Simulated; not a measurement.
# Cost against accuracy in the optics of InF (model structure)

Aim: to see which settings the spectrum of InF (model structure) depends on, and what each costs. The structure is a model built here, which may or may not match a known phase. It was built so: All Cl replaced by F and Tl replaced by In in the Pm-3m structure of TlCl.

Main program and level: unnamed code; DFT, PBE, plane-wave PAW, default files, scalar-relativistic, independent-particle optical response without local fields.

## Step 1: The structure

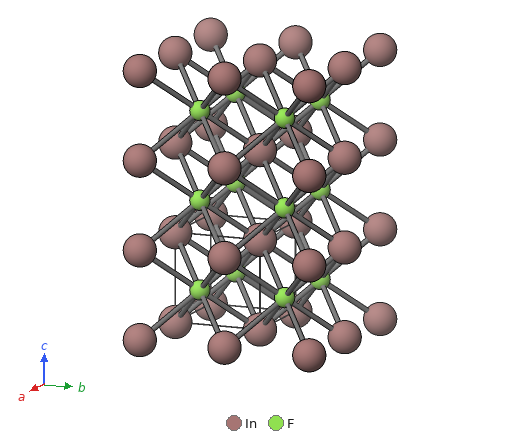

The cell as given, slightly off an axis (indium brown, fluorine green). 2×2×3 cells are drawn. Some periodic images of atoms are drawn too.

## Step 2: Relaxation

Spectra hang on bond lengths, so the cell is first brought to its minimum.

This step: DFT, PBE, plane-wave PAW, default files, scalar-relativistic, relaxation.

Input file input.yaml:

```yaml
crystal:
  lattice:
    - [3.16343806, 0.0, 0.0]
    - [0.0, 3.16343806, 0.0]
    - [0.0, 0.0, 3.16343806]
  atoms:
    - { symbol: In, position: [0.0, 0.0, 0.0] }
    - { symbol: F, position: [0.5, 0.5, 0.5] }
kpoints:
  mp_grid: { grid: [7, 7, 7] }
scf:
  occupations: { method: fermi_dirac, width: 0.05 }
hamiltonian:
  xc: pbe
  pseudopotentials: { kind: paw }
output:
  forces: true
  stress: true
relax:
  f_tol: 0.02
  max_steps: 50
  cell: {}
```

Run with:

```bash
dft run input.yaml --threads 4 --pin off --max-ram 8192MiB --backend cpu --events-out ev --progress --plain --runs-dir out
```

Numbers of over 12 decimals in the logs are rounded to 6 here.

The log of the run:

```text
Engine: dft, x86_64-unknown-linux-gnu
Pseudopotentials: kind: paw
Pseudopotential: In, paw, valence charge 13, recommended cutoff 420 eV (normal), In.paw
Pseudopotential: F, paw, valence charge 7, recommended cutoff 420 eV (normal), F.paw
Functional definition: PBE
  parameter kappa = 0.804
  parameter beta = 0.066725
  exchange = pbe_x(kappa = kappa, mu = beta*pi^2/3)
[...]
P = ⅓ Tr σ = -0.0066 GPa (-0.066 kbar)
--- Relaxed structure (6 steps of the walk, 6 accepted, 2 SCFs on fresh bases) ---
  F+E_penalty+E_count = -6406.35654667 eV   max|allowed force component| = 7.954e-30 eV/Å   (the final SCF, on the basis selected at the relaxed cell)
  cell:  # Å, volume = 38.1162 Å³
    - [3.365400, 0, 0]
    - [0, 3.365400, 0]
    - [0, 0, 3.365400]
  atoms:
    - { symbol: In, position: [0, 0, 0] }
    - { symbol: F, position: [0.500000, 0.500000, 0.500000] }
[key lines of the parts left out:]
SCF converged after 6 iterations
Free energy (F): -6406.356547 eV
Fermi energy:    7.307433 eV
```

The job ended after 1.8 s (4 threads of Intel Xeon Platinum 8375C at 2.90GHz (Ice Lake), shared host; peak memory 0.38 GiB; 5 s of CPU time).

Relaxation path:

| step | energy less that of the first step (eV) | largest force component (eV/Å) | pressure (GPa) | volume (Å³) |
| --- | --- | --- | --- | --- |
| 1 | 0.0000 | 0.0000 | 11.49 | 31.66 |
| 2 | -0.1539 | 0.0000 | 0.59 | 36.52 |
| 3 | -0.1538 | 0.0000 | 0.09 | 36.82 |
| 4 | -0.1537 | 0.0000 | 0.00 | 36.88 |
| 5* | -0.1870 | 0.0000 | 1.39 | 36.88 |
| 6 | -0.1894 | 0.0000 | 0.37 | 37.74 |
| 7 | -0.1886 | 0.0000 | -0.03 | 38.12 |
| 8* | -0.1921 | 0.0000 | -0.01 | 38.12 |

Relaxation steps marked * repeat the geometry before them on a plane-wave basis chosen anew for their cell, so energy and pressure can jump there.

The run keeps the 48 symmetry operations that it works with, so distortions that break them were not tested.

| conventional cell, symmetrised | before | after | change |
| --- | --- | --- | --- |
| a (Å) | 3.163 | 3.365 | +6.4 % |
| b (Å) | 3.163 | 3.365 | +6.4 % |
| c (Å) | 3.163 | 3.365 | +6.4 % |
| volume (Å³/atom) | 15.83 | 19.06 | +20.4 % |

The relaxed structure:

```
In F
1.0
     3.36540    0.00000    0.00000
     0.00000    3.36540    0.00000
     0.00000    0.00000    3.36540
In F
1 1
Direct
  0.00000 0.00000 0.00000
  0.50000 0.50000 0.50000
```

The relaxation ends with a pressure of -0.01 GPa.

## Step 3: Spectrum

The spectrum is a sum over vertical transitions between filled and empty bands at the fixed density, so many empty bands are needed.

This step: DFT, PBE, plane-wave PAW, default files, scalar-relativistic, independent-particle optical response without local fields.

input.yaml, the sections that differ from step 2:

```yaml
crystal:
  lattice:
    - [3.3653998727, 0.0, 0.0]
    - [0.0, 3.3653998727, 0.0]
    - [0.0, 0.0, 3.3653998727]
  atoms:
    - { symbol: In, position: [0.0, 0.0, 0.0] }
    - { symbol: F, position: [0.5, 0.5, 0.5] }
kpoints:
  mp_grid: { grid: [9, 9, 9] }
output:
  optics:
    e_range: [0, 30]
    de: 0.05
    sigma: 0.15
    drude_damping: 0.2
    nscf_kmesh: { grid: [12, 12, 12] }
    bands: auto
# scf, hamiltonian: as in step 2
# relax: removed
```

The log of the run:

```text
[...]
Crystal: 2 atoms, lattice volume = 38.116 Å³
Basis set: ecut = 420 eV, 739 PW (Γ)
Bands: 14, of which v1, the nominal top of the filled ones, is band 10 counted from 1 (9 counted from 0)
[...]
k-points: 35 of 729
[...]
SCF 1 converged in 8 iterations: F = -6406.354195 eV  dr2 = 6.35e-12
[...]
SCF converged after 8 iterations
Free energy (F): -6406.354195 eV
[...]
Fermi energy:    7.336622 eV
[...]
(head of the table of spectra)
# intraband_term = drude
# n_periodic_directions = 3
# eps1_interband_at_0(xx yy zz xy xz yz) = 8.925078 8.925078 8.925078 0.000000 -0.000000 -0.000000
# eps1_interband_at_0_completed(xx yy zz) = 8.952795 8.952795 8.952795
# k_sum = mesh_cells
# eps2_relative_error = 0.0008
# drude_weight_relative_error = 0.0072
# eps1_interband_at_0_relative_error = 0.0037
# f_sum_interband_n_eff(xx yy zz) = 18.318696 18.318696 18.318696
# f_sum_interband_n_eff_momentum_only(xx yy zz) = 9.403987 9.403987 9.403987
# fermi_ev = 7.273335
# fermi_mp_grid = 12 12 12
# fermi_mp_shift = 0 0 0
# occupation_method = fermi_dirac
# smearing_width_ev = 5e-2
# drude_damping_ev = 2e-1
# drude_plasma_energy_squared_ev2(xx yy zz xy xz yz) = 1.478784 1.478784 1.478784 0.000000 0.000000 0.000000
# drude_plasma_energy_ev(xx yy zz) = 1.216053 1.216053 1.216053
# f_sum_intraband_n_eff(xx yy zz) = 0.040879 0.040879 0.040879
# f_sum_n_eff(xx yy zz) = 18.359575 18.359575 18.359575 of n_electrons = 20.000000
```

Run time: 22 s. Hardware: 4 threads; peak memory 1.1 GiB; 84 s of CPU time.

This step gave:

```
main peak of the optical conductivity above 1 eV, first axis : 4.293 eV
centre of weight of the strongest loss peak in the window    : 10.78 eV
Drude plasma energy, first axis                              : 1.216 eV
bands summed                                                 : 49
spectra valid up to                                          : 50.2932 eV
program's estimate of the k-sum error in Im epsilon          : 0.08 %
electrons in the f-sum                                       : 18.36
```

Table of Im ε, any direction by photon energy; read off at these points:

| photon energy (eV) | Im ε, any direction |
| --- | --- |
| 2.0 | 4.75 |
| 3.6 | 10.9 |
| 4.0 | 9.95 |
| 6.0 | 3.72 |
| 8.0 | 1.74 |
| 10.0 | 0.985 |
| 12.0 | 0.447 |
| 14.0 | 0.629 |
| 16.0 | 0.731 |
| 18.0 | 0.573 |
| 20.0 | 0.451 |
| 22.0 | 0.654 |
| 24.0 | 0.310 |
| 26.0 | 0.348 |
| 28.0 | 0.364 |
| 30.0 | 0.346 |

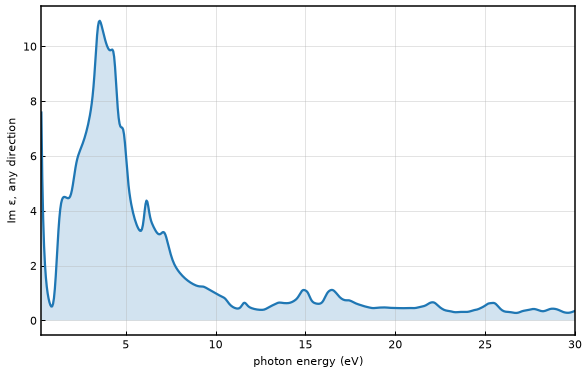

Im ε, any direction against photon energy.

The Im ε, any direction has its highest peak at 3.55 eV.

## Step 4: Cutoff, 700 eV

Against step 3, at the same geometry, the cutoff changes.

A check of the basis size.

Edit input.yaml of step 3 so:

```diff
@@ -15,2 +15,4 @@
   pseudopotentials: { kind: paw }
+basis:
+  ecutwfc: 700
 output:
```

A higher cutoff as a rule lowers the total energy; the question is whether the property still moves.

The log of the run:

```text
[...]
Crystal: 2 atoms, lattice volume = 38.116 Å³
Basis set: ecut = 700 eV, 1575 PW (Γ)
Bands: 14, of which v1, the nominal top of the filled ones, is band 10 counted from 1 (9 counted from 0)
[...]
k-points: 35 of 729
[...]
SCF 1 converged in 8 iterations: F = -6406.361251 eV  dr2 = 9.63e-13
[...]
SCF converged after 8 iterations
Free energy (F): -6406.361251 eV
[...]
Fermi energy:    7.336200 eV
[...]
(head of the table of spectra)
# intraband_term = drude
# n_periodic_directions = 3
[...]
# eps1_interband_at_0_completed(xx yy zz) = 8.954726 8.954726 8.954726
# k_sum = mesh_cells
# eps2_relative_error = 0.0009
# drude_weight_relative_error = 0.0074
# eps1_interband_at_0_relative_error = 0.0037
# f_sum_interband_n_eff(xx yy zz) = 18.314893 18.314893 18.314893
# f_sum_interband_n_eff_momentum_only(xx yy zz) = 9.403930 9.403930 9.403930
# fermi_ev = 7.272895
# fermi_mp_grid = 12 12 12
# fermi_mp_shift = 0 0 0
# occupation_method = fermi_dirac
# smearing_width_ev = 5e-2
# drude_damping_ev = 2e-1
[...]
# drude_plasma_energy_ev(xx yy zz) = 1.217186 1.217186 1.217186
# f_sum_intraband_n_eff(xx yy zz) = 0.040955 0.040955 0.040955
# f_sum_n_eff(xx yy zz) = 18.355849 18.355849 18.355849 of n_electrons = 20.000000
```

Elapsed: 24 s, on 4 threads; peak memory 1.2 GiB; 95 s of CPU time.

Numbers from this step:

```
Drude plasma energy, first axis                     : 1.217 eV
spectra valid up to                                 : 50.2772 eV
program's estimate of the k-sum error in Im epsilon : 0.09 %
```

The runs together. Im ε against photon energy; read off at these points:

| photon energy (eV) | base run | cutoff, 700 eV |
| --- | --- | --- |
| 2.0 | 4.75 | 4.75 |
| 3.6 | 10.9 | 10.9 |
| 4.0 | 9.95 | 9.95 |
| 6.0 | 3.72 | 3.72 |
| 8.0 | 1.74 | 1.74 |
| 10.0 | 0.985 | 0.985 |
| 12.0 | 0.447 | 0.447 |
| 14.0 | 0.629 | 0.629 |
| 16.0 | 0.731 | 0.730 |
| 18.0 | 0.573 | 0.572 |
| 20.0 | 0.451 | 0.451 |
| 22.0 | 0.654 | 0.654 |
| 24.0 | 0.310 | 0.310 |
| 26.0 | 0.348 | 0.347 |
| 28.0 | 0.364 | 0.364 |
| 30.0 | 0.346 | 0.346 |

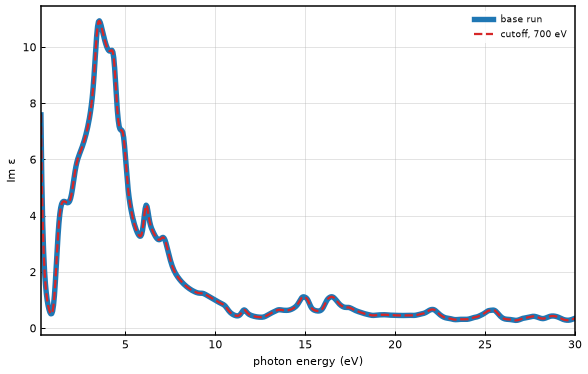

Im ε against photon energy.

The conductivity's main peak above 1 eV stays at 4.29 eV, the Drude plasma energy along the first axis stays at 1.22 eV and the centre of weight of the strongest loss peak stays at 10.8 eV, at about the same cost.

## Step 5: Sum at the mesh points, shifted, 12×12×12

Without k·p interpolation the sum runs over the mesh points alone, as most programs do it; it is cheaper and noisier.

Edit input.yaml of step 4 so:

```diff
@@ -15,4 +15,2 @@
   pseudopotentials: { kind: paw }
-basis:
-  ecutwfc: 700
 output:
@@ -23,3 +21,4 @@
     drude_damping: 0.2
-    nscf_kmesh: { grid: [12, 12, 12] }
+    nscf_kmesh: { grid: [12, 12, 12], shift: [0.5, 0.5, 0.5] }
+    kdotp_interpolation: "off"
     bands: auto
```

The log of the run:

```text
[...]
Crystal: 2 atoms, lattice volume = 38.116 Å³
Basis set: ecut = 420 eV, 739 PW (Γ)
Bands: 14, of which v1, the nominal top of the filled ones, is band 10 counted from 1 (9 counted from 0)
[...]
k-points: 35 of 729
[...]
SCF 1 converged in 8 iterations: F = -6406.354195 eV  dr2 = 6.35e-12
[...]
SCF converged after 8 iterations
Free energy (F): -6406.354195 eV
[...]
Fermi energy:    7.336622 eV
[...]
(head of the table of spectra)
# intraband_term = drude
# n_periodic_directions = 3
[...]
# eps1_interband_at_0_completed(xx yy zz) = 8.748895 8.748895 8.748895
# k_sum = mesh_points (output.optics.kdotp_interpolation: off)
# f_sum_interband_n_eff(xx yy zz) = 17.933949 17.933949 17.933949
# f_sum_interband_n_eff_momentum_only(xx yy zz) = 9.298057 9.298057 9.298057
# fermi_ev = 7.370692
# fermi_mp_grid = 12 12 12
# fermi_mp_shift = 1 1 1
# occupation_method = fermi_dirac
# smearing_width_ev = 5e-2
# intraband_participation_number = 29.407339 of 1728 mesh points
# intraband_mesh_spread = 2.362931
# drude_damping_ev = 2e-1
[...]
# drude_plasma_energy_ev(xx yy zz) = 2.201189 2.201189 2.201189
# intraband_mesh_error_estimate(xx yy zz lowest highest) = +0.533251 +0.533251 +0.533251 +0.533251 +0.533251
# f_sum_intraband_n_eff(xx yy zz) = 0.133940 0.133940 0.133940
# f_sum_n_eff(xx yy zz) = 18.067889 18.067889 18.067889 of n_electrons = 20.000000
```

Wall time 2.5 s (4 threads); peak memory 0.44 GiB.

Read-outs, printed or worked out from the files:

* centre of weight of the strongest loss peak in the window: 10.82 eV
* Drude plasma energy, first axis: 2.201 eV
* bands summed: 47
* spectra valid up to: 47.13 eV
* electrons in the f-sum: 18.07

The sum runs over mesh points 0.16 Å⁻¹ apart with no interpolation, so peaks are partly noise of the mesh, and the Drude plasma energy, a sum over the Fermi surface, isn't converged.

The Im ε has structure finer than the step of the table below, so its rows give means over 2 eV, whole bins alone (the curve runs from 0.3 to 30 eV). Peaks (eV: height): base run 3.5: 10.9; sum at the mesh points, shifted, 12×12×12 1.9: 9.30, 2.7: 9.14, 3.5: 15.6, 4.1: 15.4, 6.7: 5.77.

The runs together. Im ε against photon energy; means over each step:

| photon energy (eV) | base run | sum at the mesh points, shifted, 12×12×12 |
| --- | --- | --- |
| 2 | 4.99 | 5.05 |
| 4 | 9.06 | 8.88 |
| 6 | 3.80 | 4.16 |
| 8 | 1.96 | 1.82 |
| 10 | 0.957 | 0.954 |
| 12 | 0.462 | 0.465 |
| 14 | 0.722 | 0.742 |
| 16 | 0.858 | 0.854 |
| 18 | 0.590 | 0.578 |
| 20 | 0.456 | 0.477 |
| 22 | 0.507 | 0.490 |
| 24 | 0.355 | 0.359 |
| 26 | 0.425 | 0.421 |
| 28 | 0.383 | 0.387 |

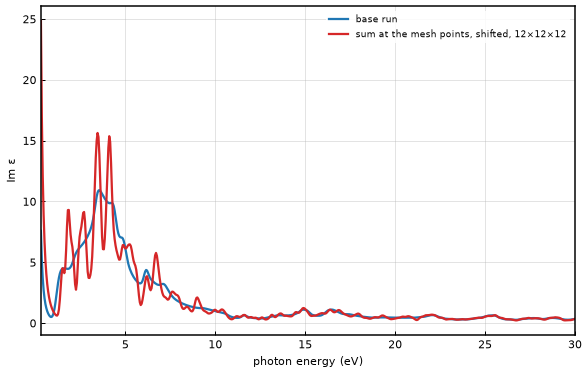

Im ε, plotted against photon energy.

The Drude plasma energy along the first axis goes from 1.22 to 2.20 eV and the centre of weight of the strongest loss peak stays at 10.8 eV, in 11 % of the base run's time.

## Step 6: Sum at the mesh points, 12×12×12

Edit input.yaml of step 5 so:

```diff
@@ -21,3 +21,3 @@
     drude_damping: 0.2
-    nscf_kmesh: { grid: [12, 12, 12], shift: [0.5, 0.5, 0.5] }
+    nscf_kmesh: { grid: [12, 12, 12] }
     kdotp_interpolation: "off"
```

The log of the run:

```text
[...]
Crystal: 2 atoms, lattice volume = 38.116 Å³
Basis set: ecut = 420 eV, 739 PW (Γ)
Bands: 14, of which v1, the nominal top of the filled ones, is band 10 counted from 1 (9 counted from 0)
[...]
k-points: 35 of 729
[...]
SCF 1 converged in 8 iterations: F = -6406.354195 eV  dr2 = 6.35e-12
[...]
SCF converged after 8 iterations
Free energy (F): -6406.354195 eV
[...]
Fermi energy:    7.336622 eV
[...]
(head of the table of spectra)
# intraband_term = drude
# n_periodic_directions = 3
[...]
# eps1_interband_at_0_completed(xx yy zz) = 9.384734 9.384734 9.384734
# k_sum = mesh_points (output.optics.kdotp_interpolation: off)
# f_sum_interband_n_eff(xx yy zz) = 18.332380 18.332380 18.332380
# f_sum_interband_n_eff_momentum_only(xx yy zz) = 9.416351 9.416351 9.416351
# fermi_ev = 7.234862
# fermi_mp_grid = 12 12 12
# fermi_mp_shift = 0 0 0
# occupation_method = fermi_dirac
# smearing_width_ev = 5e-2
# intraband_participation_number = 8.727749 of 1728 mesh points
# intraband_mesh_spread = 3.408485
# drude_damping_ev = 2e-1
[...]
# drude_plasma_energy_ev(xx yy zz) = 1.351783 1.351783 1.351783
[...]
# f_sum_intraband_n_eff(xx yy zz) = 0.050514 0.050514 0.050514
# f_sum_n_eff(xx yy zz) = 18.382894 18.382894 18.382894 of n_electrons = 20.000000
```

It took 3.1 s on 4 threads; peak memory 0.48 GiB.

Numbers from this step:

| Property | Result |
| --- | --- |
| centre of weight of the strongest loss peak in the window | 10.68 eV |
| Drude plasma energy, first axis | 1.352 eV |
| bands summed | 49 |
| spectra valid up to | 50.3417 eV |
| electrons in the f-sum | 18.38 |

The sum runs over mesh points 0.16 Å⁻¹ apart with no interpolation, so peaks are partly noise of the mesh, and the Drude plasma energy, a sum over the Fermi surface, isn't converged.

The Im ε has structure finer than the step of the table below, so its rows give means over 2.5 eV, whole bins alone (the curve runs from 0.3 to 30 eV). Peaks (eV: height): base run 3.55: 10.9; sum at the mesh points, 12×12×12 1.25: 7.36, 1.95: 6.53, 2.70: 9.41, 3.90: 11.5, 4.55: 11.3, 6.05: 7.62, 7.10: 4.03.

The runs together. The Im ε by photon energy; means over each step:

| photon energy (eV) | base run | sum at the mesh points, 12×12×12 |
| --- | --- | --- |
| 2.5 | 6.70 | 6.63 |
| 5.0 | 6.37 | 6.56 |
| 7.5 | 2.46 | 2.33 |
| 10.0 | 0.939 | 0.914 |
| 12.5 | 0.505 | 0.492 |
| 15.0 | 0.784 | 0.786 |
| 17.5 | 0.728 | 0.744 |
| 20.0 | 0.456 | 0.446 |
| 22.5 | 0.453 | 0.453 |
| 25.0 | 0.444 | 0.444 |
| 27.5 | 0.351 | 0.350 |

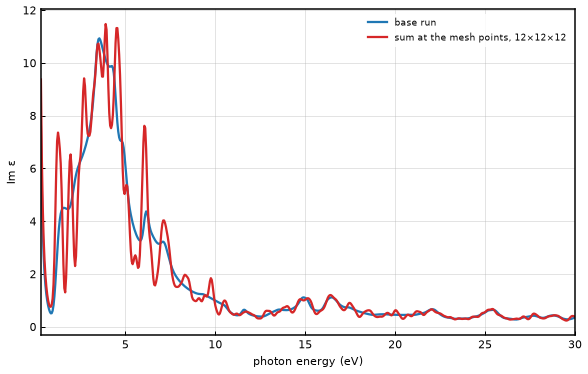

Im ε against photon energy.

The Drude plasma energy along the first axis goes from 1.22 to 1.35 eV and the centre of weight of the strongest loss peak goes from 10.8 to 10.7 eV, in 14 % of the base run's time.

## Step 7: Functional r2SCAN

The geometry of step 3 again, with the functional and the cutoff changed.

One rung up from the GGA: a meta-GGA.

This step: DFT, r2SCAN, plane-wave PAW, default files, scalar-relativistic, independent-particle optical response without local fields.

Edit input.yaml of step 6 so:

```diff
@@ -13,3 +13,3 @@
 hamiltonian:
-  xc: pbe
+  xc: r2scan
   pseudopotentials: { kind: paw }
@@ -22,3 +22,2 @@
     nscf_kmesh: { grid: [12, 12, 12] }
-    kdotp_interpolation: "off"
     bands: auto
```

Total energies of two functionals don't compare. The cutoff isn't typed and follows the default for these files.

The log of the run:

```text
[...]
Crystal: 2 atoms, lattice volume = 38.116 Å³
Basis set: ecut = 500 eV, 949 PW (Γ), exchange–correlation on 100×100×100 points (64 copies of the dense FFT grid, shifted against one another)
Bands: 14, of which v1, the nominal top of the filled ones, is band 10 counted from 1 (9 counted from 0)
[...]
k-points: 35 of 729
[...]
SCF 1 converged in 9 iterations: F = -6421.776656 eV  dr2 = 6.08e-12
[...]
SCF converged after 9 iterations
Free energy (F): -6421.776656 eV
[...]
Fermi energy:    7.334476 eV
[...]
(head of the table of spectra)
# intraband_term = drude
# n_periodic_directions = 3
[...]
# eps1_interband_at_0_completed(xx yy zz) = 7.916243 7.916243 7.916243
# k_sum = mesh_cells
# eps2_relative_error = 0.0010
# drude_weight_relative_error = 0.0042
# eps1_interband_at_0_relative_error = 0.0037
# f_sum_interband_n_eff(xx yy zz) = 18.994686 18.994686 18.994686
# f_sum_interband_n_eff_momentum_only(xx yy zz) = 9.049797 9.049797 9.049797
# fermi_ev = 7.302243
# fermi_mp_grid = 12 12 12
# fermi_mp_shift = 0 0 0
# occupation_method = fermi_dirac
# smearing_width_ev = 5e-2
# drude_damping_ev = 2e-1
[...]
# drude_plasma_energy_ev(xx yy zz) = 1.085188 1.085188 1.085188
# f_sum_intraband_n_eff(xx yy zz) = 0.032554 0.032554 0.032554
# f_sum_n_eff(xx yy zz) = 19.027240 19.027240 19.027240 of n_electrons = 20.000000
```

Elapsed: 26 s, on 4 threads; peak memory 1.2 GiB; 100 s of CPU time.

This step gave:

- main peak of the optical conductivity above 1 eV, first axis: 4.557 eV
- centre of weight of the strongest loss peak in the window: 11.16 eV
- Drude plasma energy, first axis: 1.085 eV
- spectra valid up to: 51.9836 eV
- program's estimate of the k-sum error in Im epsilon: 0.1 %
- electrons in the f-sum: 19.03

The runs together. The Im ε by photon energy; read off at these points:

| photon energy (eV) | base run | functional r2SCAN |
| --- | --- | --- |
| 2.0 | 4.75 | 4.24 |
| 3.6 | 10.9 | 10.0 |
| 3.7 | 10.6 | 10.3 |
| 4.0 | 9.95 | 9.51 |
| 6.0 | 3.72 | 2.96 |
| 8.0 | 1.74 | 2.08 |
| 10.0 | 0.985 | 1.11 |
| 12.0 | 0.447 | 0.380 |
| 14.0 | 0.629 | 0.534 |
| 16.0 | 0.731 | 0.981 |
| 18.0 | 0.573 | 0.746 |
| 20.0 | 0.451 | 0.446 |
| 22.0 | 0.654 | 0.435 |
| 24.0 | 0.310 | 0.328 |
| 26.0 | 0.348 | 0.449 |
| 28.0 | 0.364 | 0.278 |
| 30.0 | 0.346 | 0.420 |

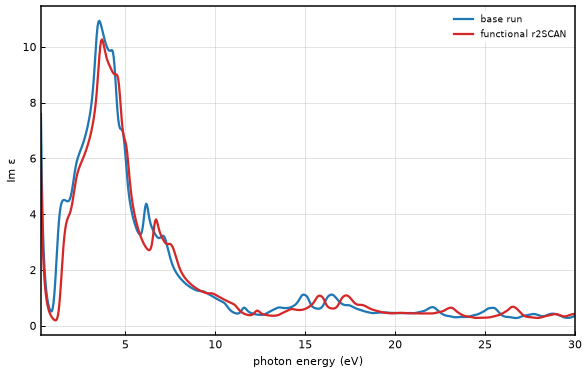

Im ε, plotted against photon energy.

The conductivity's main peak above 1 eV goes from 4.29 to 4.56 eV, the Drude plasma energy along the first axis goes from 1.22 to 1.09 eV and the centre of weight of the strongest loss peak goes from 10.8 to 11.2 eV, at about the same cost.

[end of part 1 of 2]

[Logs are printed without paths, hosts, clocks, repeated set-up lines and the standing remarks that a program may print on its own settings, such as how far it seeks lower states.]

[Hosts, paths, dates, database ids (printed as entryN), source tags and the programs' standing remarks are cut or masked in the printed files.]
